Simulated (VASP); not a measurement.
**Run report: ZrSe₂, geometry relaxation (part 1 of 2)**

- system: ZrSe₂ (slab, 9 atoms in the cell)
- method: Kohn-Sham DFT of a periodic cell, LDA, VASP PAW LDA potentials, recommended, no spin polarisation (VASP 6.6.1)

The structure derives from an entry of the Crystallography Open Database.

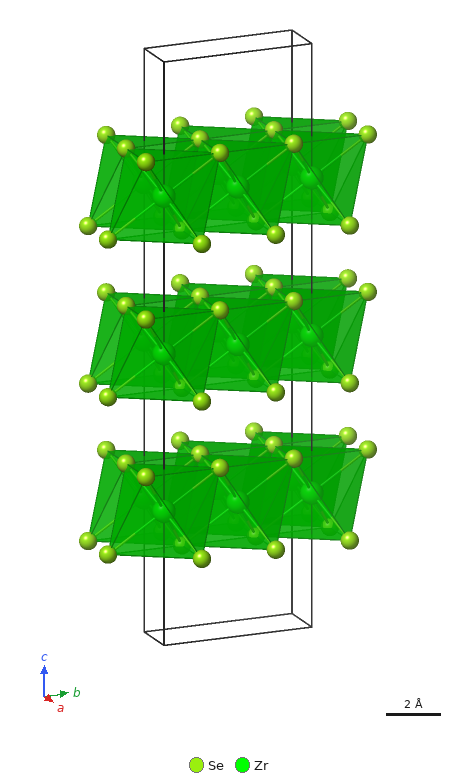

Fig. 1: The input geometry (polyhedral view of the 1 × 2 repeat of the cell, with the vacuum cut short, seen slightly off an axis; polyhedra are completed across the faces of the cell). An atom can appear more than once, as a periodic image.

INCAR:
```
PREC = Accurate
ENCUT = 600
EDIFF = 1E-7
ISMEAR = 0
SIGMA = 0.03
LREAL = F
LASPH = T
NELM = 80
ALGO = Normal
ISIF = 3
LWAVE = F
LCHARG = F
GGA = CA
IBRION = 2
NSW = 90
EDIFFG = -0.005
LATTICE_CONSTRAINTS = .TRUE. .TRUE. .FALSE.
KPAR = 2
```

KPOINTS:
```
Automatic mesh
0
Gamma
  9 9 1
```

POSCAR:
```
ZrSe2                                   
1.0
    3.7042606079      0.0000000000      0.0000000000
   -1.8521303040      3.2079837854      0.0000000000
    0.0000000000      0.0000000000     33.4800000000
  Se              Zr            
     6     3
Direct
     0.6666666699999979    0.3333333300000021    0.2749117100418438
     0.3333333300000021    0.6666666699999979    0.3691778833071057
     0.6666666699999979    0.3333333300000021    0.4527614652647081
     0.3333333300000021    0.6666666699999979    0.5472385347352918
     0.6666666699999979    0.3333333300000021    0.6308221166928943
     0.3333333300000021    0.6666666699999979    0.7250882899581564
     0.0000000000000000    0.0000000000000000    0.3219335975602058
     0.0000000000000000    0.0000000000000000    0.5000000000000000
     0.0000000000000000    0.0000000000000000    0.6780664024397941
```

Run on 2 threads of Intel Xeon (Granite Rapids), 176 GiB of memory available, shared host.

Launch command:
```bash
cat potpaw_LDA.64/Se/POTCAR potpaw_LDA.64/Zr_sv/POTCAR > POTCAR
mpirun -np 2 vasp_std > vasp.out
```

OSZICAR:
```
N       E                     dE             d eps       ncg     rms          rms(c)
DAV:   1     0.713488133942E+03    0.71349E+03   -0.34718E+04  1120   0.157E+03
DAV:   2     0.683731859383E+01   -0.70665E+03   -0.69539E+03  1349   0.372E+02
DAV:   3    -0.635037646652E+02   -0.70341E+02   -0.69277E+02  1394   0.101E+02
DAV:   4    -0.691144178504E+02   -0.56107E+01   -0.55946E+01  1808   0.261E+01
DAV:   5    -0.693227859366E+02   -0.20837E+00   -0.20830E+00  1536   0.416E+00    0.250E+01
DAV:   6    -0.650336329310E+02    0.42892E+01   -0.18145E+01  1128   0.156E+01    0.106E+01
DAV:   7    -0.647765142989E+02    0.25712E+00   -0.23554E+00  1488   0.558E+00    0.324E+00
DAV:   8    -0.647875911392E+02   -0.11077E-01   -0.37188E-01  1514   0.185E+00    0.125E+00
DAV:   9    -0.647829986306E+02    0.45925E-02   -0.21693E-02  1432   0.804E-01    0.428E-01
DAV:  10    -0.647823420650E+02    0.65657E-03   -0.38123E-03  1485   0.310E-01    0.990E-02
DAV:  11    -0.647823997299E+02   -0.57665E-04   -0.34881E-04  1480   0.765E-02    0.410E-02
DAV:  12    -0.647825589742E+02   -0.15924E-03   -0.14290E-04  1344   0.415E-02    0.253E-02
DAV:  13    -0.647827761151E+02   -0.21714E-03   -0.64836E-05  1280   0.242E-02    0.164E-02
DAV:  14    -0.647831634019E+02   -0.38729E-03   -0.80482E-05  1288   0.281E-02    0.112E-02
DAV:  15    -0.647833814575E+02   -0.21806E-03   -0.38881E-05  1272   0.156E-02    0.106E-02
DAV:  16    -0.647834393617E+02   -0.57904E-04   -0.43427E-06  1408   0.569E-03    0.518E-03
DAV:  17    -0.647834797768E+02   -0.40415E-04   -0.85751E-07  1216   0.348E-03    0.499E-03
DAV:  18    -0.647835636025E+02   -0.83826E-04   -0.43160E-06  1136   0.491E-03    0.250E-03
DAV:  19    -0.647835736195E+02   -0.10017E-04   -0.40184E-07  1064   0.238E-03    0.237E-03
DAV:  20    -0.647835819803E+02   -0.83608E-05   -0.21634E-07   952   0.183E-03    0.219E-03
DAV:  21    -0.647835866212E+02   -0.46408E-05   -0.12590E-07   912   0.125E-03    0.788E-04
DAV:  22    -0.647835883053E+02   -0.16841E-05   -0.14506E-07   944   0.882E-04    0.536E-04
DAV:  23    -0.647835897411E+02   -0.14358E-05   -0.29924E-08   832   0.524E-04    0.212E-04
DAV:  24    -0.647835915351E+02   -0.17940E-05   -0.57154E-08   824   0.707E-04    0.446E-04
DAV:  25    -0.647835924271E+02   -0.89201E-06   -0.18164E-08   800   0.470E-04    0.198E-04
DAV:  26    -0.647835931151E+02   -0.68796E-06   -0.10760E-08   776   0.283E-04    0.140E-04
DAV:  27    -0.647835933181E+02   -0.20302E-06   -0.90503E-10   720   0.171E-04    0.493E-05
DAV:  28    -0.647835934451E+02   -0.12695E-06   -0.33244E-10   720   0.128E-04    0.644E-05
DAV:  29    -0.647835934605E+02   -0.15412E-07    0.17388E-09   720   0.700E-05
   1 F= -.64783593E+02 E0= -.64783561E+02  d E =-.647836E+02
       N       E                     dE             d eps       ncg     rms          rms(c)
DAV:   1    -0.647836111290E+02   -0.17684E-04   -0.12712E-03  1074   0.201E-01    0.463E-02
DAV:   2    -0.647836006706E+02    0.10458E-04   -0.71844E-05  1333   0.439E-02    0.176E-02
DAV:   3    -0.647835959346E+02    0.47360E-05   -0.12963E-05  1288   0.195E-02    0.492E-03
DAV:   4    -0.647835960290E+02   -0.94453E-07   -0.33550E-06  1632   0.596E-03    0.282E-03
DAV:   5    -0.647835961029E+02   -0.73846E-07   -0.22521E-07   944   0.192E-03
   2 F= -.64783596E+02 E0= -.64783563E+02  d E =-.264238E-05
```

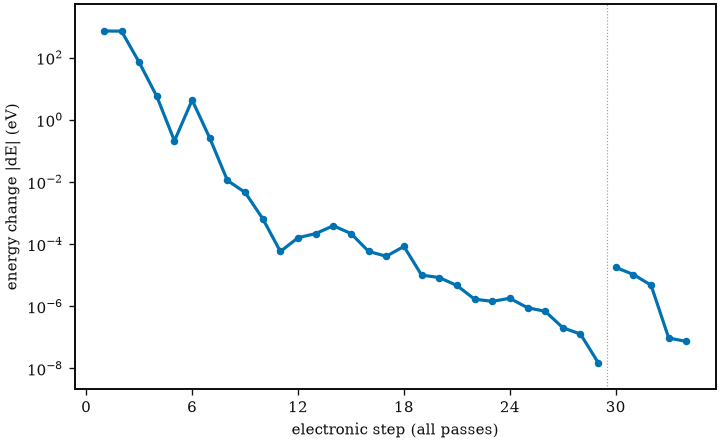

Fig. 2: Convergence of the self-consistent field: energy change |dE| against the electronic step. Each stretch between dotted lines is the SCF of one geometry step of a relaxation. The 2 ionic steps take 5 to 29 electronic steps each. The density is held fixed in the first few steps, and dE rises again when its update begins.

Parts of OUTCAR:
```
PREC = Accurate
   ENCUT = 600
   EDIFF = 1E-7
   ISMEAR = 0
   LREAL = F
   LASPH = T
   NELM = 80
   ISIF = 3
   GGA = CA
   IBRION = 2
   NSW = 90
   EDIFFG = -0.005

 ion  position               nearest neighbor table
   1  0.667  0.333  0.275-   7 2.66   7 2.66   7 2.66
   2  0.333  0.667  0.369-   7 2.66   7 2.66   7 2.66
   3  0.667  0.333  0.453-   8 2.66   8 2.66   8 2.66
   4  0.333  0.667  0.547-   8 2.66   8 2.66   8 2.66
   5  0.667  0.333  0.631-   9 2.66   9 2.66   9 2.66
   6  0.333  0.667  0.725-   9 2.66   9 2.66   9 2.66
   7  0.000  0.000  0.322-   1 2.66   1 2.66   1 2.66   2 2.66   2 2.66   2 2.66
   8  0.000  0.000  0.500-   3 2.66   4 2.66   4 2.66   3 2.66   3 2.66   4 2.66
   9  0.000  0.000  0.678-   6 2.66   6 2.66   6 2.66   5 2.66   5 2.66   5 2.66

  LATTYP: Found a hexagonal cell.
 ALAT       =     3.7042606079
 C/A-ratio  =     9.0382409727

  Lattice vectors:

 A1 = (   3.7042606079,   0.0000000000,   0.0000000000)
 A2 = (  -1.8521303040,   3.2079837854,   0.0000000000)
 A3 = (   0.0000000000,   0.0000000000,  33.4800000000)

Analysis of symmetry for initial positions (statically):
=====================================================================
 Subroutine PRICEL returns:
 Original cell was already a primitive cell.

 Routine SETGRP: Setting up the symmetry group for a
 hexagonal supercell.

 Subroutine GETGRP returns: Found 12 space group operations
 (whereof 12 operations were pure point group operations)
 out of a pool of 24 trial point group operations.

The static configuration has the point symmetry D_3d.

Analysis of symmetry for dynamics (positions and initial velocities):
=====================================================================
 Subroutine PRICEL returns:
 Original cell was already a primitive cell.

 Routine SETGRP: Setting up the symmetry group for a
 hexagonal supercell.

 Subroutine GETGRP returns: Found 12 space group operations
 (whereof 12 operations were pure point group operations)
 out of a pool of 24 trial point group operations.

The dynamic configuration has the point symmetry D_3d.

 Subroutine INISYM returns: Found 12 space group operations
 (whereof 12 operations are pure point group operations),
 and found     1 'primitive' translations

----------------------------------------------------------------------------------------

                                     Primitive cell

  volume of cell :     397.8498

  direct lattice vectors                    reciprocal lattice vectors
     3.704260608  0.000000000  0.000000000     0.269959408  0.155861137  0.000000000
    -1.852130304  3.207983785  0.000000000     0.000000000  0.311722274  0.000000000
     0.000000000  0.000000000 33.480000000     0.000000000  0.000000000  0.029868578

  length of vectors
     3.704260608  3.704260605 33.480000000     0.311722274  0.311722274  0.029868578

  position of ions in fractional coordinates (direct lattice)
     0.666666670  0.333333330  0.274911710
     0.333333330  0.666666670  0.369177883
     0.666666670  0.333333330  0.452761465
     0.333333330  0.666666670  0.547238535
     0.666666670  0.333333330  0.630822117
     0.333333330  0.666666670  0.725088290
     0.000000000  0.000000000  0.321933598
     0.000000000  0.000000000  0.500000000
     0.000000000  0.000000000  0.678066402

  ion indices of the primitive-cell ions
   primitive index   ion index
                 1           1
                 2           2
                 3           3
                 4           4
                 5           5
                 6           6
                 7           7
                 8           8
                 9           9

----------------------------------------------------------------------------------------

 KPOINTS: Automatic mesh

Automatic generation of k-mesh.
 Grid dimensions read from file:
 generate k-points for:    9    9    1

 Generating k-lattice:

  Cartesian coordinates                     Fractional coordinates (reciprocal lattice)
     0.029995490  0.017317904  0.000000000     0.111111111  0.000000000  0.000000000
     0.000000000  0.034635808  0.000000000     0.000000000  0.111111111  0.000000000
     0.000000000  0.000000000  0.029868578     0.000000000  0.000000000  1.000000000

  Length of vectors
     0.034635808  0.034635808  0.029868578

  Shift w.r.t. Gamma in fractional coordinates (k-lattice)
     0.000000000  0.000000000  0.000000000

 Subroutine IBZKPT returns following result:
 ===========================================

 Found     12 irreducible k-points:

 Following reciprocal coordinates:
            Coordinates               Weight
  0.000000  0.000000  0.000000      1.000000
  0.111111 -0.000000  0.000000      6.000000
  0.222222  0.000000  0.000000      6.000000
  0.333333  0.000000  0.000000      6.000000
  0.444444  0.000000  0.000000      6.000000
  0.111111  0.111111  0.000000      6.000000
  0.222222  0.111111  0.000000     12.000000
  0.333333  0.111111  0.000000     12.000000
  0.444444  0.111111  0.000000      6.000000
  0.222222  0.222222  0.000000      6.000000
  0.333333  0.222222  0.000000     12.000000
  0.333333  0.333333  0.000000      2.000000
   k-points           NKPTS =     12   k-points in BZ     NKDIM =     12   number of bands    NBANDS=     43
   number of dos      NEDOS =    301   number of ions     NIONS =      9
   total plane-waves  NPLWV = 243000
   dimension x,y,z NGX =    30 NGY =   30 NGZ =  270
   dimension x,y,z NGXF=    60 NGYF=   60 NGZF=  540
   ions per type =               6   3
   NGX,Y,Z   is equivalent  to a cutoff of  13.46, 13.46, 13.41 a.u.
   NGXF,Y,Z  is equivalent  to a cutoff of  26.93, 26.93, 26.81 a.u.
 SYSTEM =  unknown system
   PREC   = accura    normal or accurate (medium, high low for compatibility)
   ISTART =      0    job   : 0-new  1-cont  2-samecut
   ICHARG =      2    charge: 1-file 2-atom 10-const
   ISPIN  =      1    spin polarized calculation?
   LNONCOLLINEAR =      F non collinear calculations
   LSORBIT =      F    spin-orbit coupling
   LASPH  =      T    aspherical Exc in radial PAW
   ENCUT  =  600.0 eV  44.10 Ry    6.64 a.u.   7.40  7.40 66.87*2*pi/ulx,y,z
   NELM   =     80;   NELMIN=  2; NELMDL= -5     # of ELM steps
   EDIFF  = 0.1E-06   stopping-criterion for ELM
   LREAL  =      F    real-space projection
   EDIFFG = -.5E-02   stopping-criterion for IOM
   NSW    =     90    number of steps for IOM
   IBRION =      2    ionic relax: 0-MD 1-quasi-New 2-CG
   NFREE  =      1    steps in history (QN), initial steepest desc. (CG)
   ISIF   =      3    stress and relaxation
   ISYM   =      2    0-nonsym 1-usesym 2-fastsym
   POTIM  = 0.5000    time-step for ionic-motion
   TEBEG  =    0.0;   TEEND  =   0.0 temperature during run
   PSTRESS=    0.0 pullay stress
   NELECT =      72.0000    total number of electrons
   NUPDOWN=      -1.0000    fix difference up-down
   EMIN   =  10.00;   EMAX   =-10.00  energy-range for DOS
   EFERMI =   0.00;   METHOD = LEGACY
   ISMEAR =     0;   SIGMA  =   0.03  broadening in eV -4-tet -1-fermi 0-gaus
   EFERMI_NEDOS =   21; number of points for ismear=-14 and -15
   IALGO  =     38    algorithm
   IMIX   =      4    mixing-type and parameters
     AMIX     =   0.40;   BMIX     =  1.00
     AMIX_MAG =   1.60;   BMIX_MAG =  1.00
  volume/ion in A,a.u.               =      44.21       298.31
  Fermi-wavevector in a.u.,A,eV,Ry     =   0.926003  1.749893 11.666757  0.857482
  Thomas-Fermi vector in A             =   2.051919
   LORBIT       =      0    0 simple, 1 ext, 2 COOP (PROOUT), +10 PAW based schemes
   GGA     = CA    functional components
   LHFCALC =     F    Hartree Fock is set to
   AEXX    =    0.0000 exact exchange contribution
   IVDW    =     0    specifies the selected vdW correction
   LEPSILON=     F    determine dielectric tensor
   LRPA    =     F    only Hartree local field effects (RPA)
 conjugate gradient relaxation of ions
 non-spin polarized calculation
 Gauss-broadening in eV      SIGMA  =   0.03
  energy-cutoff  :      600.00
  volume of cell :      397.85
 maximum number of plane-waves:     13399
 NGX is ok and might be reduce to    30
   NGX = 15   NGY = 15   NGZ =133

--------------------------------------- Ionic step        1  -------------------------------------------

 number of electron      72.0000006 magnetization

 Free energy of the ion-electron system (eV)
  ---------------------------------------------------
  ext. energy  EPLUGINS =         0.00000000
  ---------------------------------------------------
  free energy    TOTEN  =       -64.78359346 eV

  energy without entropy =      -64.78352941  energy(sigma->0) =      -64.78356143

------------------------ aborting loop because EDIFF is reached ----------------------------------------

  FORCE on cell =-STRESS in cart. coord.  units (eV):
  Direction    XX          YY          ZZ          XY          YZ          ZX
  --------------------------------------------------------------------------------------
  -------------------------------------------------------------------------------------
  Total       -0.0197479     -0.0197479     -0.0638683      0.0000000     -0.0000000      0.0000000
  in kB       -0.0795267     -0.0795267     -0.2572036      0.0000000     -0.0000000      0.0000000
  external PRESSURE =      -0.1387523 kB  Pullay stress =       0.0000000 kB

 VOLUME and BASIS-vectors are now :
 -----------------------------------------------------------------------------
  energy-cutoff  :      600.00
  volume of cell :      397.85
      direct lattice vectors                 reciprocal lattice vectors
     3.704260608  0.000000000  0.000000000     0.269959408  0.155861137  0.000000000
    -1.852130304  3.207983785  0.000000000     0.000000000  0.311722274  0.000000000
     0.000000000  0.000000000 33.480000000     0.000000000  0.000000000  0.029868578

 POSITION                                       TOTAL-FORCE (eV/Angst)
```

The LDA cell relaxation behind this (9 atoms in its input) needed 4.9 min of wall time on 2 MPI ranks of Intel Xeon 6975P-C (Granite Rapids). The machine was shared, so the time is rough.
